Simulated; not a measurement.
# CH₇BN₂: a spread of methods and bases

Aim: run CH₇BN₂ under a spread of inputs, and see what each costs and gives.

Computed with an electronic-structure code, Gaussian basis. Level: the settings change from run to run.

## (1) The relaxed structure

The geometry comes from an earlier relaxation with PBE0-D4 in a triple-zeta def2 set; it is a stationary point, not always the lowest conformer.

SMILES `NBCN`, 11 atoms, charge 0, spin multiplicity 1.

Atoms are counted from 1 here; the program's logs count them from 0.

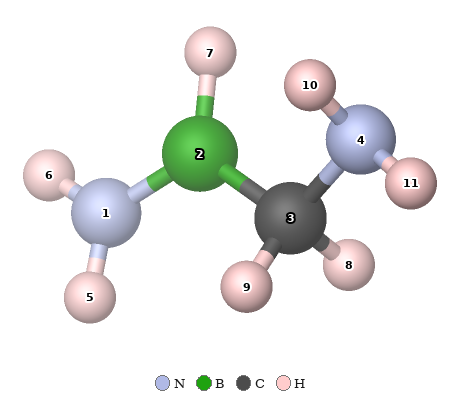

The structure; nitrogen light blue, boron green, carbon dark grey, hydrogen pink; atoms are numbered from 1 in the order of the file.

## (2) CCSD(T)/def2-SVP

Options: density fitting with cc-pVTZ-jkfit.

The input, in.yaml:

```yaml
crystal:
  periodic: [false, false, false]
  atoms:
    - {symbol: N, position_ang: [-0.632101, 1.802877, -0.249825]}
    - {symbol: B, position_ang: [0.297980, 0.770461, -0.183062]}
    - {symbol: C, position_ang: [-0.166875, -0.734614, -0.122627]}
    - {symbol: N, position_ang: [0.874806, -1.642485, 0.345134]}
    - {symbol: H, position_ang: [-1.627920, 1.654925, -0.240274]}
    - {symbol: H, position_ang: [-0.370652, 2.769540, -0.332645]}
    - {symbol: H, position_ang: [1.461969, 1.063007, -0.188307]}
    - {symbol: H, position_ang: [-0.417732, -1.011745, -1.157597]}
    - {symbol: H, position_ang: [-1.117224, -0.815485, 0.434995]}
    - {symbol: H, position_ang: [1.247997, -1.335328, 1.233568]}
    - {symbol: H, position_ang: [0.515151, -2.578252, 0.481239]}
basis:
  gaussian: {orbitals: def2-SVP, fitting: {mean_field: cc-pVTZ-jkfit}}
hamiltonian: {xc: {name: HF}}
correlation: {method: ccsd_t}
```

The run is started by

```console
> dft run in.yaml --threads 2 --pin off --events-out ev --progress --plain --max-ram 4352MiB
```

Standard output:

```text
Functional definition: HF
  name "HF"
  cite "Fock, Z. Phys. 61, 126 (1930) doi:10.1007/BF01340294"
  parent pbe
  exchange = exact_x
  correlation = 0
526 factors; integrals over basis functions are off by at most 1.2e-1 eV
mean field evaluation 1: about -4770.3439 eV, gradient 3.7e1 eV
mean field evaluation 2: about -4773.1111 eV, gradient 1.7e1 eV
mean field evaluation 4: about -4773.7122 eV, gradient 6.0e-1 eV
mean field evaluation 8: about -4770.3440 eV, gradient 3.7e1 eV
mean field -4773.71359782 eV, -175.4307389806 hartree, gradient 1.8e-6 eV, S^2 0.000000; 0 other end points of the search recorded, 0 dependent functions left out
4 core orbitals not correlated: weight in the atoms' cores, before any rotation towards them, 1.000 or more for the frozen orbitals, at most 0.000 for the correlated occupied ones
reference -4773.71359782 eV, -175.4307389806 hartree; 12, 12 occupied and 75, 75 virtual orbitals, 526 factors
second order -15.53845338 eV of doubles, -0.00000000 eV of singles
cycle   1  -16.34547223 eV  change   -8.1e-1 eV  update   7.9e-2
cycle   2  -16.75270412 eV  change   -4.1e-1 eV  update   2.4e-2
cycle   3  -16.82428401 eV  change   -7.2e-2 eV  update   1.1e-2
cycle   4  -16.82005736 eV  change    4.2e-3 eV  update   3.7e-3
cycle   5  -16.82006613 eV  change   -8.8e-6 eV  update   1.5e-3
cycle   6  -16.81975881 eV  change    3.1e-4 eV  update   4.2e-4
cycle   7  -16.81959116 eV  change    1.7e-4 eV  update   1.3e-4
cycle   8  -16.81957240 eV  change    1.9e-5 eV  update   4.6e-5
cycle   9  -16.81957163 eV  change    7.7e-7 eV  update   1.6e-5
perturbative correction -0.45363564 eV, -0.0166708022 hartree
Total energy: -4790.98680509 eV, -176.0655176395 hartree
```

Run time: 3.5 s. Hardware: 2 threads of Intel Xeon Platinum 8259CL at 2.50GHz, shared host; peak memory 0.3 GiB.

T1 0.011.

## (3) PBE0-DH/def2-TZVPP

This run has a grid of angular degree 23, high accuracy.

in.yaml: that of step 2 with these lines changed.

```diff
@@ -15,4 +15,5 @@
 basis:
-  gaussian: {orbitals: def2-SVP, fitting: {mean_field: cc-pVTZ-jkfit}}
-hamiltonian: {xc: {name: HF}}
-correlation: {method: ccsd_t}
+  gaussian: {orbitals: def2-TZVPP, final_grid: {core_spheres: 8, valence_spheres: 7, degree: 23}}
+hamiltonian: {xc: {name: PBE0-DH}}
+accuracy: high
+output: {forces: true}
```

Same command.

Standard output (excerpt; [...] marks lines left out):

```text
Functional definition: PBE0-DH
  name "PBE0-DH"
  cite "Brémond & Adamo, J. Chem. Phys. 135, 024106 (2011) doi:10.1063/1.3604569"
  cite "Perdew, Burke & Ernzerhof, Phys. Rev. Lett. 77, 3865 (1996) doi:10.1103/PhysRevLett.77.3865"
[...]
4010 factors; integrals over basis functions are off by at most 7.2e-8 eV
[...]
mean field -4801.82969724 eV, -176.4639865765 hartree, gradient 2.9e-8 eV, S^2 0.000000; 0 other end points of the search recorded, 0 dependent functions left out
4 core orbitals not correlated: weight in the atoms' cores, before any rotation towards them, 1.000 or more for the frozen orbitals, at most 0.000 for the correlated occupied ones
reference -4801.82969916 eV, -176.4639866472 hartree; 12, 12 occupied and 206, 206 virtual orbitals, 4010 factors
second order -23.40822450 eV of doubles, -0.00000000 eV of singles
[...]
Atom 1 at     0.297980     0.770461    -0.183062 Å, force     0.025268     0.043147     0.003784 eV/Å
Atom 2 at    -0.166875    -0.734614    -0.122627 Å, force    -0.099139    -0.085371    -0.032147 eV/Å
Atom 3 at     0.874806    -1.642485     0.345134 Å, force    -0.075530    -0.031043     0.154049 eV/Å
Atom 4 at    -1.627920     1.654925    -0.240274 Å, force     0.228232     0.028150    -0.001450 eV/Å
Atom 5 at    -0.370652     2.769540    -0.332645 Å, force    -0.052166    -0.215462     0.016524 eV/Å
Atom 6 at     1.461969     1.063007    -0.188307 Å, force    -0.101093    -0.025192     0.000856 eV/Å
Atom 7 at    -0.417732    -1.011745    -1.157597 Å, force     0.042508     0.038419     0.149122 eV/Å
Atom 8 at    -1.117224    -0.815485     0.434995 Å, force     0.162552     0.012550    -0.076062 eV/Å
Atom 9 at     1.247997    -1.335328     1.233568 Å, force    -0.097140    -0.080050    -0.186682 eV/Å
Atom 10 at     0.515151    -2.578252     0.481239 Å, force     0.074139     0.211732    -0.016464 eV/Å
Dipole moment:    -0.442960     0.213064     0.154956 e Å
```

Run time: 48 s. Hardware: 2 threads of Intel Xeon Platinum 8259CL at 2.50GHz, shared host; peak memory 1.3 GiB.

Largest force 0.230 eV/Å, dipole 2.48 D.

## (4) CAM-B3LYP/cc-pVTZ

Set apart from the defaults: charge +1, multiplicity 2, density fitting with def2-universal-jkfit, D4 dispersion.

in.yaml: that of step 3 with these lines changed.

```diff
@@ -15,5 +15,6 @@
 basis:
-  gaussian: {orbitals: def2-TZVPP, final_grid: {core_spheres: 8, valence_spheres: 7, degree: 23}}
-hamiltonian: {xc: {name: PBE0-DH}}
-accuracy: high
+  gaussian: {orbitals: cc-pVTZ, fitting: {mean_field: def2-universal-jkfit}}
+total_charge: 1
+magnetization: {spin_polarized: true, initial_magnetization: 1}
+hamiltonian: {xc: {name: CAM-B3LYP}, dispersion: d4}
 output: {forces: true}
```

Launched as before.

Standard output (excerpt; [...] marks lines left out):

```text
Functional definition: CAM-B3LYP
  name "CAM-B3LYP"
  cite "Yanai, Tew & Handy, Chem. Phys. Lett. 393, 51 (2004) doi:10.1016/j.cplett.2004.06.011"
  cite "Iikura, Tsuneda, Yanai & Hirao, J. Chem. Phys. 115, 3540 (2001) doi:10.1063/1.1383587"
  cite "Becke, Phys. Rev. A 38, 3098 (1988) doi:10.1103/PhysRevA.38.3098"
  cite "Lee, Yang & Parr, Phys. Rev. B 37, 785 (1988) doi:10.1103/PhysRevB.37.785"
  cite "Vosko, Wilk & Nusair, Can. J. Phys. 58, 1200 (1980) doi:10.1139/p80-159"
[...]
  # Exact exchange under (alpha + beta erf(omega r))/r, Becke's under what is left of 1/r.
[...]
430 factors; integrals over basis functions are off by at most 9.6e-1 eV
430 factors; integrals over basis functions are off by at most 4.0e-6 eV
[...]
mean field -4798.72883214 eV, -176.3500318861 hartree, gradient 5.9e-5 eV, S^2 0.755101; 2 other end points of the search recorded, 0 dependent functions left out
[...]
Atom 1 at     0.297980     0.770461    -0.183062 Å, force     0.021458     1.692868     0.160989 eV/Å
Atom 2 at    -0.166875    -0.734614    -0.122627 Å, force     1.697491     0.143349    -1.552329 eV/Å
Atom 3 at     0.874806    -1.642485     0.345134 Å, force    -3.714799     0.902754     1.619999 eV/Å
Atom 4 at    -1.627920     1.654925    -0.240274 Å, force    -0.087121     0.145607    -0.015396 eV/Å
Atom 5 at    -0.370652     2.769540    -0.332645 Å, force     0.066120     0.079626    -0.027783 eV/Å
Atom 6 at     1.461969     1.063007    -0.188307 Å, force    -0.240395    -0.292736     0.034268 eV/Å
Atom 7 at    -0.417732    -1.011745    -1.157597 Å, force    -0.240513    -0.373211     0.198158 eV/Å
Atom 8 at    -1.117224    -0.815485     0.434995 Å, force     0.195519    -0.556758     0.427534 eV/Å
Atom 9 at     1.247997    -1.335328     1.233568 Å, force     1.310156     0.320144    -0.006217 eV/Å
Atom 10 at     0.515151    -2.578252     0.481239 Å, force     0.657808    -1.011858    -0.879704 eV/Å
Dipole moment:    -0.082892    -0.788860     0.334326 e Å
```

It took 10 s on 2 threads of Intel Xeon Platinum 8259CL at 2.50GHz, shared host; peak memory 0.49 GiB.

Largest force 4.152 eV/Å, ⟨S²⟩ 0.755.

## (5) r2SCAN/aug-cc-pVTZ

This run has D3(BJ) dispersion.

in.yaml: that of step 4 with these lines changed.

```diff
@@ -15,6 +15,4 @@
 basis:
-  gaussian: {orbitals: cc-pVTZ, fitting: {mean_field: def2-universal-jkfit}}
-total_charge: 1
-magnetization: {spin_polarized: true, initial_magnetization: 1}
-hamiltonian: {xc: {name: CAM-B3LYP}, dispersion: d4}
+  gaussian: {orbitals: aug-cc-pVTZ}
+hamiltonian: {xc: {name: r2SCAN}, dispersion: d3bj}
 output: {forces: true}
```

The command is unchanged.

Standard output (excerpt; [...] marks lines left out):

```text
Warning: the engine holds no damping parameters fitted to this dispersion correction and functional, so the run takes those fitted to r2scan beside the three-body term, which d3bj leaves out (hamiltonian.dispersion, under Limitations)
Functional definition: r2SCAN
  name "r2SCAN"
  cite "Furness, Kaplan, Ning, Perdew & Sun, J. Phys. Chem. Lett. 11, 8208 (2020) doi:10.1021/acs.jpclett.0c02405"
  cite "Furness, Kaplan, Ning, Perdew & Sun, J. Phys. Chem. Lett. 11, 9248 (2020) doi:10.1021/acs.jpclett.0c03077"
  parent r2scan
[...]
1290 factors; their error is unknown
[...]
mean field -4807.40908050 eV, -176.6690251296 hartree, gradient 7.0e-5 eV, S^2 0.000000; 0 other end points of the search recorded, 0 dependent functions left out
[...]
reference -4807.40910149 eV, -176.6690259008 hartree; 16, 16 occupied and 329, 329 virtual orbitals, 1290 factors
Total energy: -4807.45698140 eV, -176.6707854551 hartree
Atom 0 at    -0.632101     1.802877    -0.249825 Å, force    -0.078534     0.101286    -0.007623 eV/Å
Atom 1 at     0.297980     0.770461    -0.183062 Å, force     0.154963    -0.102601     0.014122 eV/Å
Atom 2 at    -0.166875    -0.734614    -0.122627 Å, force    -0.165244     0.190988    -0.086564 eV/Å
Atom 3 at     0.874806    -1.642485     0.345134 Å, force     0.194979    -0.151636     0.015112 eV/Å
Atom 4 at    -1.627920     1.654925    -0.240274 Å, force    -0.027096     0.008399     0.001028 eV/Å
Atom 5 at    -0.370652     2.769540    -0.332645 Å, force    -0.017551     0.019162    -0.004758 eV/Å
Atom 6 at     1.461969     1.063007    -0.188307 Å, force    -0.031003    -0.012936     0.002251 eV/Å
Atom 7 at    -0.417732    -1.011745    -1.157597 Å, force    -0.006147    -0.013479     0.006156 eV/Å
Atom 8 at    -1.117224    -0.815485     0.434995 Å, force    -0.022252    -0.003942    -0.002131 eV/Å
Atom 9 at     1.247997    -1.335328     1.233568 Å, force     0.005746    -0.004871     0.035075 eV/Å
Atom 10 at     0.515151    -2.578252     0.481239 Å, force    -0.007861    -0.030370     0.027331 eV/Å
Dipole moment:    -0.440376     0.216158     0.144257 e Å
```

Run time: 11 s. Hardware: 2 threads of Intel Xeon Platinum 8259CL at 2.50GHz, shared host; peak memory 0.51 GiB.

Largest force 0.267 eV/Å, dipole 2.46 D.

## (6) PBE/def2-mTZVP

This run has atoms shaken by 0.08 Å, a point charge of -1.00 e beside it.

The input, in.yaml:

```yaml
crystal:
  periodic: [false, false, false]
  atoms:
    - {symbol: N, position_ang: [-0.607782, 1.870438, -0.281858]}
    - {symbol: B, position_ang: [0.308444, 0.734466, -0.166823]}
    - {symbol: C, position_ang: [-0.092522, -0.856526, -0.140923]}
    - {symbol: N, position_ang: [0.787200, -1.708804, 0.359020]}
    - {symbol: H, position_ang: [-1.595965, 1.618830, -0.299969]}
    - {symbol: H, position_ang: [-0.396848, 2.732447, -0.370192]}
    - {symbol: H, position_ang: [1.662407, 1.152493, -0.285084]}
    - {symbol: H, position_ang: [-0.262254, -0.820034, -1.172919]}
    - {symbol: H, position_ang: [-1.112787, -0.782397, 0.647222]}
    - {symbol: H, position_ang: [1.429813, -1.198245, 1.301003]}
    - {symbol: H, position_ang: [0.364340, -2.375793, 0.468587]}
basis:
  gaussian: {orbitals: def2-mTZVP, point_charges: [{charge: -1.00, position_ang: [5.613, -0.682, 0.035]}]}
hamiltonian: {xc: {name: PBE}}
```

The command is unchanged.

Standard output:

```text
Functional definition: PBE
  name "PBE"
  cite "Perdew, Burke & Ernzerhof, Phys. Rev. Lett. 77, 3865 (1996) doi:10.1103/PhysRevLett.77.3865"
  parent pbe
  parameter kappa = 0.804
  parameter beta = 0.06672455060314922
  exchange = pbe_x(kappa = kappa, mu = beta*pi^2/3)
  correlation = pbe_c(beta = beta)
942 factors; their error is unknown
mean field evaluation 1: about -4776.9056 eV, gradient 1.0e2 eV
mean field evaluation 2: about -4691.7227 eV, gradient 1.8e2 eV
mean field evaluation 4: about -4797.2000 eV, gradient 2.5e1 eV
mean field evaluation 8: about -4798.3681 eV, gradient 1.8e-1 eV
mean field evaluation 16: about -4798.3276 eV, gradient 6.6e-4 eV
mean field -4798.32756880 eV, -176.3352857302 hartree, gradient 2.8e-5 eV, S^2 0.000000; 0 other end points of the search recorded, 0 dependent functions left out
reference -4798.32760890 eV, -176.3352872038 hartree; 16, 16 occupied and 81, 81 virtual orbitals, 942 factors
Total energy: -4798.32760890 eV, -176.3352872038 hartree
```

Run time: 1.3 s. Hardware: 2 threads of Intel Xeon Platinum 8259CL at 2.50GHz, shared host.

[end of part 1 of 2]
